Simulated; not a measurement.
# In2Se3 (layers cut from the bulk crystal): band edges against the vacuum level, part 2 of 2

Aim: where the band edges of In2Se3 (layers cut from the bulk crystal) lie below the vacuum, level by level.

Density functionals and G0W0, plane waves, PAW, Coulomb interaction cut off across the vacuum. Known limits of the many-body steps: not at the basis limit; coarse mesh for a sheet; no spin-orbit coupling.

So far. Step 4 (HSE06, 6×6×1 mesh): The gap stands +0.59 eV against PBE. Step 5 (G0W0@PBE, 168 bands, 6×6×1 mesh): The gap on the mesh goes from 0.47 eV to 1.06 eV, a correction of +0.59 eV. The program marks an edge row as in doubt. Between the two edge states, bare exchange in place of the xc potential would open the gap by 4.86 eV, and correlation takes back 4.27 eV.

**6. G0W0@PBE, 408 bands, 6×6×1 mesh**

Level of this step: G0W0 on PBE, plane waves, PAW.

Another rung: the empty bands reach about as high as the screening cutoff, so the two stay in balance.

The input, input.yaml:

```yaml
crystal:
  lattice:
    - [3.964323945, 0.0008273117, 0.0]
    - [-1.9830464137, 3.4329536581, 0.0]
    - [0.0, 0.0, 36.1]
  atoms:
    - { symbol: Se, position: [0.3359206535, 0.6692659313, 0.4108861016] }
    - { symbol: In, position: [0.669242487, 0.335924984, 0.4484169093] }
    - { symbol: Se, position: [0.002670878, 0.002662688, 0.5] }
    - { symbol: In, position: [0.336099269, 0.669400392, 0.5515830907] }
    - { symbol: Se, position: [0.6694211025, 0.3360594447, 0.5891138984] }
  periodic: [true, true, false]
kpoints:
  mp_grid: { grid: [6, 6, 1] }
hamiltonian:
  xc: pbe
scf:
  occupations: { method: fixed }
gw:
  n_empty_bands: 371
  ecut_chi: 48.0
  qp_bands: [v2, c2]
  qp_kpoints: band_edges
  screening: { model: contour_deformation }
```

Started as:

```bash
$ dft run input.yaml --threads 3 --pin off --max-ram 92160MiB --backend cuda --events-out ev --progress --plain --runs-dir out --devices 1 --max-vram 13GiB  # rebuilt from the run's record
```

Numbers of over 12 decimals in the logs are rounded to 6 here.

Output:

```text
GPUs: using 1 of 1 available (devices: 1).
[...]
GPU FFT provider: cuFFT
GPU libraries: cuBLAS 13.8.2, cuFFT 12.4.0, cuSOLVER 12.3.4
Crystal: 5 atoms, lattice volume = 491.356 Å³
Basis set: ecut = 420 eV, 9721 PW (Γ)
Bands: 45, of which v1, the nominal top of the filled ones, is band 37 counted from 1 (36 counted from 0)
Symmetry: 2 space group operations
[...]
k-points: 20 of 36
[...]
18    39     -3.1855   -10.6500    -3.5415   -14.7530  0.6982    -2.5567    -2.6241  root ?
    19    36     -6.4663   -17.3699     2.1863   -14.9348  0.6773    -6.7232    -6.7151  root
    19    37     -6.3777   -17.7532     2.0405   -15.4983  0.6872    -6.5976    -6.5921  root
    19    38     -5.6890   -10.5577    -2.3442   -13.2553  0.7141    -5.3166    -5.3355  root
    19    39     -3.3601    -9.7522    -3.5998   -13.8884  0.7043    -2.7664    -2.8238  root ?
[key lines of the parts left out:]
SCF converged after 7 iterations
Free energy (F): -27605.296868 eV
Fermi energy:    -6.157010 eV
```

Run time: 2 min. Hardware: 1 × NVIDIA H100 80GB HBM3 (shared by 6 runs) with 3 threads of AMD EPYC 7R13 (Zen 3), shared host; peak memory 3 GiB.

Numbers from this step:

| Quantity | Value |
| --- | --- |
| bands summed | 408 |
| plane waves in the screening matrix | 365 |
| G0W0 gap on the mesh | 1.011 eV |
| k of the valence top | 0, 0.1667, 0 |
| k of the conduction bottom | -0.5, 0, 0 |
| starting gap on the mesh | 0.4676 eV |
| least direct G0W0 gap on the computed points | 1.256 eV |

Against the run with 6×6×1 mesh, 131 empty bands, screening to 24 eV, the gap moves by −0.04 eV.

**7. G0W0@PBE, 835 bands, 6×6×1 mesh**

input.yaml: that of step 6 with these lines changed.

```diff
@@ -18,5 +18,6 @@
   occupations: { method: fixed }
+  convergence: { dr2_threshold: 1.0e-10 }
 gw:
-  n_empty_bands: 371
-  ecut_chi: 48.0
+  n_empty_bands: 798
+  ecut_chi: 80.0
   qp_bands: [v2, c2]
```

Output:

```text
GPUs: using 1 of 1 available (devices: 1).
[...]
GPU FFT provider: cuFFT
GPU libraries: cuBLAS 13.8.2, cuFFT 12.4.0, cuSOLVER 12.3.4
Crystal: 5 atoms, lattice volume = 491.356 Å³
Basis set: ecut = 420 eV, 9721 PW (Γ)
Bands: 45, of which v1, the nominal top of the filled ones, is band 37 counted from 1 (36 counted from 0)
Symmetry: 2 space group operations
[...]
k-points: 20 of 36
[...]
1    39     -3.3724   -10.3144    -3.6278   -14.2886  0.7053    -3.0107    -3.0261  root
[...]
19    36     -6.4663   -17.3700     1.9996   -14.9348  0.6724    -6.9398    -6.9019  root
    19    37     -6.3777   -17.7532     1.8370   -15.4983  0.6824    -6.8262    -6.7956  root
    19    38     -5.6890   -10.5577    -2.5302   -13.2553  0.7112    -5.5190    -5.5216  root
    19    39     -3.3601    -9.7522    -3.7867   -13.8884  0.7034    -2.9926    -3.0106  root
[key lines of the parts left out:]
SCF converged after 10 iterations
Free energy (F): -27605.296869 eV
Fermi energy:    -6.157001 eV
```

Wall time 4.3 min (1 × NVIDIA H100 80GB HBM3 (shared by 6 runs) with 3 threads); peak memory 6.3 GiB; 8.1 min of CPU time.

This step gave:

| Quantity | Value |
| --- | --- |
| bands summed | 835 |
| plane waves in the screening matrix | 767 |
| G0W0 gap on the mesh | 1.038 eV |
| k of the valence top | 0, 0.1667, 0 |
| k of the conduction bottom | -0.5, 0, 0 |
| starting gap on the mesh | 0.4677 eV |
| least direct G0W0 gap on the computed points | 1.274 eV |

Against the run with 6×6×1 mesh, 371 empty bands, screening to 48 eV, the gap moves by +0.03 eV.

**8. Edges on one scale**

Energies in eV below the vacuum level of the top face. Times are wall times on 1 × NVIDIA H100 80GB HBM3 (shared by 6 runs) with 3 threads of AMD EPYC 7R13 (Zen 3), shared host, good to a factor of about two.

| level | mesh | ionisation potential | electron affinity | difference | time |
| --- | --- | --- | --- | --- | --- |
| PBE | 6×6×1 | 6.15 | 5.69 | 0.46 | 14 s |
| r2SCAN | 6×6×1 | 6.53 | 5.78 | 0.76 | 16 s |
| HSE06 | 6×6×1 | 6.77 | 5.71 | 1.06 | 88 s |
| G0W0@PBE, 168 bands | 6×6×1 | 6.09 | 5.04 | 1.06 | 42 s |
| G0W0@PBE, 408 bands | 6×6×1 | 6.35 | 5.34 | 1.01 | 2 min |
| G0W0@PBE, 835 bands | 6×6×1 | 6.56 | 5.52 | 1.04 | 4.3 min |

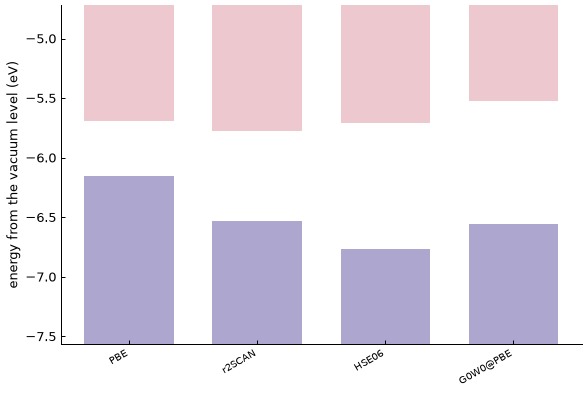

Valence (lower) and conduction (upper) bands against the vacuum level.

**9. Outcome**

| Item | Value |
| --- | --- |
| PBE | IP 6.15 eV, EA 5.69 eV |
| r2SCAN | IP 6.53 eV, EA 5.78 eV |
| HSE06 | IP 6.77 eV, EA 5.71 eV |
| G0W0@PBE, 835 bands (short of the band limit) | IP 6.56 eV, EA 5.52 eV |
| estimated G0W0 limit | IP 6.76 eV, EA 5.70 eV |
| known limits | not at the basis limit; coarse mesh for a sheet; no spin-orbit coupling |

What this shows: From 168 to 835 bands the ionisation potential grows by +0.47 eV while the gap changes by −0.02 eV. A line in one over the bands estimates limits of 6.76 eV and 5.70 eV; the pair below gives 6.53 eV for the first, so the estimate is still climbing and is likely low. Against PBE, G0W0 at that limit moves the valence edge by −0.61 eV and the conduction edge by −0.01 eV. Absolute G0W0 levels, the valence edge above all, usually converge more slowly with bands than the gap, and all values hold for this one mesh. The mesh in the plane is coarse for a sheet; gap and any exciton binding can still move on denser ones. The many-body steps are scalar-relativistic: spin-orbit coupling is not in them. The program marks a band-edge row as in doubt, so the gap is less sure than its digits.

[Paths, hosts, dates, memory and timing lines, banners, echoed tables and standing remarks are left out of the program output.]

[Logs are printed without paths, hosts, clocks, repeated set-up lines and the standing remarks that a program may print on its own settings, such as how far it seeks lower states.]

[Runs of the session that timed out or met a known fault of the program may be left out.]

[Cells called generated may have been cut or substituted from an entry of the Crystallography Open Database or the Materials Project.]

[Hosts, paths, dates, database ids (printed as entryN), source tags and the programs' standing remarks are cut or masked in the printed files.]
